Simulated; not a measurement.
H2: geometry relaxation

- system: H2
- method: RKS PBE0-D4/def2-TZVP

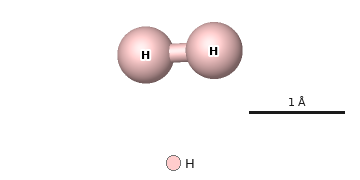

*The structure as given in the input (ball-and-stick view, seen at a tilt).*

Bond lengths as drawn: H–H 0.75 Å.

Input file:
```yaml
crystal:
  periodic: [false, false, false]
  atoms:
    - {symbol: H, position_ang: [0.456050, 0.056502, -2.146840]}
    - {symbol: H, position_ang: [-0.100134, 0.358437, -2.543388]}
basis:
  gaussian: {orbitals: def2-TZVP}
hamiltonian: {xc: pbe0, dispersion: d4}
relax: {f_tol: 0.005, max_steps: 200}
```

Launched with:
```bash
dft run in.yaml --threads 2 --pin off --events-out ev --progress --plain --max-ram 5222MiB
```

What the program printed:
```
Functional definition: PBE0
  name "PBE0"
  cite "Adamo & Barone, J. Chem. Phys. 110, 6158 (1999) doi:10.1063/1.478522"
  cite "Perdew, Burke & Ernzerhof, Phys. Rev. Lett. 77, 3865 (1996) doi:10.1103/PhysRevLett.77.3865"
  parent pbe
  parameter a = 0.25
  parameter kappa = 0.804
  parameter beta = 0.06672455060314922
  exchange = (1 - a)*pbe_x(kappa = kappa, mu = beta*pi^2/3) + a*exact_x
  correlation = pbe_c(beta = beta)
88 factors; their error is unknown
mean field evaluation 1: about -31.7045 eV, gradient 5.0e0 eV
mean field evaluation 2: about -31.7888 eV, gradient 7.4e-1 eV
mean field evaluation 4: about -31.7886 eV, gradient 6.0e-2 eV
mean field evaluation 8: about -31.7886 eV, gradient 1.7e-5 eV
mean field -31.78864334 eV, -1.1682110955 hartree, gradient 1.7e-5 eV, S^2 0.000000; 0 other end points of the search recorded, 0 dependent functions left out
the calculation of the forces begins
reference -31.78865920 eV, -1.1682116786 hartree; 1, 1 occupied and 11, 11 virtual orbitals, 88 factors
relax step   1: F+E_penalty+E_count = -31.79025011 eV  Δ(F+E_penalty+E_count) = +0.000e0 eV  max|allowed force component| = 1.915e-2 eV/Å  Δτ_max = 0.0000 Å  (15 SCF iters, accepted)
these checks for a lower state are left out or cut short: starts, cluster_reference, orbital_swaps, neighbouring_geometries, increment
88 factors; their error is unknown
mean field -31.78865275 eV, -1.1682114413 hartree, gradient 5.0e-5 eV, S^2 0.000000; 0 other end points of the search recorded, 0 dependent functions left out
the calculation of the forces begins
reference -31.78866861 eV, -1.1682120243 hartree; 1, 1 occupied and 11, 11 virtual orbitals, 88 factors
relax step   2: F+E_penalty+E_count = -31.79025929 eV  Δ(F+E_penalty+E_count) = -9.177e-6 eV  max|allowed force component| = 4.838e-4 eV/Å  Δτ_max = 0.0003 Å  (12 SCF iters, accepted)
88 factors; their error is unknown
mean field evaluation 16: about -31.7887 eV, gradient 5.0e-5 eV
mean field -31.78865275 eV, -1.1682114413 hartree, gradient 5.0e-5 eV, S^2 0.000000; 1 other end points of the search recorded, 0 dependent functions left out
the calculation of the forces begins
reference -31.78866861 eV, -1.1682120243 hartree; 1, 1 occupied and 11, 11 virtual orbitals, 88 factors
Total energy: -31.79027516 eV, -1.1682710637 hartree
Atom 0 at     0.455791     0.056643    -2.147025 Å, force    -0.000484     0.000263    -0.000345 eV/Å
Atom 1 at    -0.099875     0.358296    -2.543203 Å, force     0.000484    -0.000263     0.000345 eV/Å
Dipole moment:    -0.000000     0.000000    -0.000000 e Å
```

Trajectory as extended XYZ (Å, eV, eV/Å), 2 frames, from step=1 to step=2:
```
2
Properties=species:S:1:pos:R:3:forces:R:3 step=1 energy=-31.79025
H     0.4561    0.0565   -2.1468   -0.0192   0.0104  -0.0137
H    -0.1001    0.3584   -2.5434    0.0192  -0.0104   0.0137
2
Properties=species:S:1:pos:R:3:forces:R:3 step=2 energy=-31.79026
H     0.4558    0.0566   -2.1470   -0.0005   0.0003  -0.0003
H    -0.0999    0.3583   -2.5432    0.0005  -0.0003   0.0003
```

Results in brief:

```tsv
quantity	value
outcome	converged
total energy	−31.7903 eV
mean-field energy	−31.7887 eV
dispersion energy	−0.0016 eV
SCF solution under orbital rotations	stable
largest force (length of the vector) at the end	0.001 eV/Å
dipole moment	0.00 D
hardware	2 threads of Intel Xeon, 11 GiB of memory available, shared host
peak memory	0.28 GiB
```

The PBE0-D4/def2-TZVP relaxation behind this (2 atoms in its input) needed 0.15 s (wall time) on 2 threads of Intel Xeon 6975P-C. The machine was shared, so the time is rough. The program was a development build.
